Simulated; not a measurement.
**H₂Br+ (singlet): inputs that go wrong at distance Br1–H2 = 1.559 Å**

3 inputs are run for H₂Br+ (singlet) as typed; the log has to tell whether the result can be used and what must change.

Method: the settings change from run to run; program: unnamed code, Gaussian basis.

24 further runs of the same task are left out: 21 that didn't finish, 3 set aside as unsound or not needed. Runs told in other sessions of the task aren't counted.

## (1) What is computed

The geometry derives from a PBE0/def2-TZVP stationary point (not a proven minimum). One bond is set to the value named and the two fragments are kept rigid. No spin-orbit coupling is included. The filled d shell of Br may be among the frozen orbitals whatever the setting's name suggests.

3 atoms, charge 1, spin multiplicity 1.

Atoms are counted from 1 here; the program's logs count them from 0.

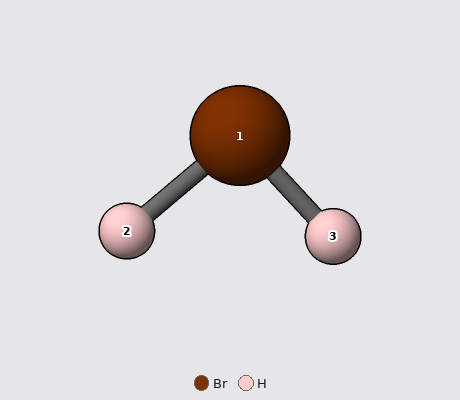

The structure; bromine brown, hydrogen pink; atoms are numbered from 1 in the order of the file.

## (2) Input 1

Input file in.yaml:

```yaml
crystal:
  periodic: [false, false, false]
  atoms:
    - {symbol: Br, position_ang: [0.000000, -0.025568, 0.000994]}
    - {symbol: H, position_ang: [0.000000, 1.052048, -1.125605]}
    - {symbol: H, position_ang: [0.000000, 0.974807, 1.046841]}
basis:
  gaussian: {orbitals: 6-31G, fitting: {mean_field: def2-universal-jkfit}}
total_charge: 1
correlation: {active_space: {window: {electrons: 2, orbitals: 2}}}
magnetization: {spin_polarized: true, initial_magnetization: 0}
```

Command:

```console
$ dft run in.yaml --threads 1 --pin off --events-out ev --progress --plain --max-ram 2393MiB
```

What it wrote:

```text
Error: invalid value for `correlation.active_space`: it starts from restricted Hartree–Fock orbitals; set hamiltonian.xc: hf without magnetization.spin_polarized
```

Wall time 0.03 s (1 thread of AMD EPYC 9B14, shared host).

What is wrong: The run was refused. An active space is asked on unrestricted orbitals. Fix: drop spin_polarized: true.

## (3) Input 2

Input file in.yaml:

```yaml
crystal:
  periodic: [false, false, false]
  atoms:
    - {symbol: Br, position_ang: [0.000000, -0.025568, 0.000994]}
    - {symbol: H, position_ang: [0.000000, 1.052048, -1.125605]}
    - {symbol: H, position_ang: [0.000000, 0.974807, 1.046841]}
basis:
  gaussian: {orbitals: 6-31G}
total_charge: 1
magnetization: {spin_polarized: true, initial_magnetization: 1}
hamiltonian: {xc: {name: PBE0}}
correlation: {method: bccd_t, electrons: all}
scf: {lower_state_search: off}
```

The command is unchanged.

What it wrote:

```text
Error: a molecule whose nuclei and cores have a total charge of 37 cannot have a net charge of 1 together with 1 unpaired electrons
```

It took 0.03 s on 1 thread of AMD EPYC 9B14, shared host.

What is wrong: The run was refused. The number of unpaired electrons doesn't fit the electron count. To mend it, make charge and initial_magnetization agree.

## (4) Input 3

Input file in.yaml:

```yaml
crystal:
  periodic: [false, false, false]
  atoms:
    - {symbol: Br, position_ang: [0.000000, -0.025568, 0.000994]}
    - {symbol: H, position_ang: [0.000000, 1.052048, -1.125605]}
    - {symbol: H, position_ang: [0.000000, 0.974807, 1.046841]}
basis:
  gaussian: {orbitals: STO-3G}
total_charge: 1
correlation: {active_space: {ras: {orbitals: [18, 0, 2], electrons: 33, max_holes: 2, max_particles: 2}, fixed_orbitals: true}}
scf: {lower_state_search: full}
output: {forces: true}
```

Same command.

What it wrote:

```text
Functional definition: HF
  name "HF"
  cite "Fock, Z. Phys. 61, 126 (1930) doi:10.1007/BF01340294"
  parent pbe
  exchange = exact_x
  correlation = 0
199 factors; integrals over basis functions are off by at most 1.9e-5 eV
mean field evaluation 1: about -69265.9419 eV, gradient 1.2e1 eV
mean field evaluation 2: about -69265.9409 eV, gradient 1.2e1 eV
mean field evaluation 4: about -69266.7092 eV, gradient 9.6e-2 eV
mean field evaluation 8: about -69266.7089 eV, gradient 4.2e-6 eV
mean field -69266.70889360 eV, -2545.5046011782 hartree, gradient 4.2e-6 eV, S^2 0.000000; 0 other end points of the search recorded, 0 dependent functions left out
reference -69266.70889360 eV, -2545.5046011782 hartree; 18, 18 occupied and 2, 2 virtual orbitals, 199 factors
Error: 33 electrons in 20 orbitals form no window around the highest filled level of the reference
```

Run time: 0.06 s. Hardware: 1 thread of AMD EPYC 9B14, shared host.

Diagnosis: The run stopped with an error. The electron count of the restricted space is wrong. Fix: count the correlated electrons again.

## (5) How the runs ended

```tsv
input	level	ended	cause	time
1	CASSCF(2,2)/6-31G	refused	an active space is asked on unrestricted orbitals	0.03 s
2	BCCD(T)/6-31G	refused	the number of unpaired electrons doesn't fit the electron count	0.03 s
3	CISD/STO-3G	stopped by an error	the electron count of the restricted space is wrong	0.06 s
```

2 refused, 1 stopped by an error.
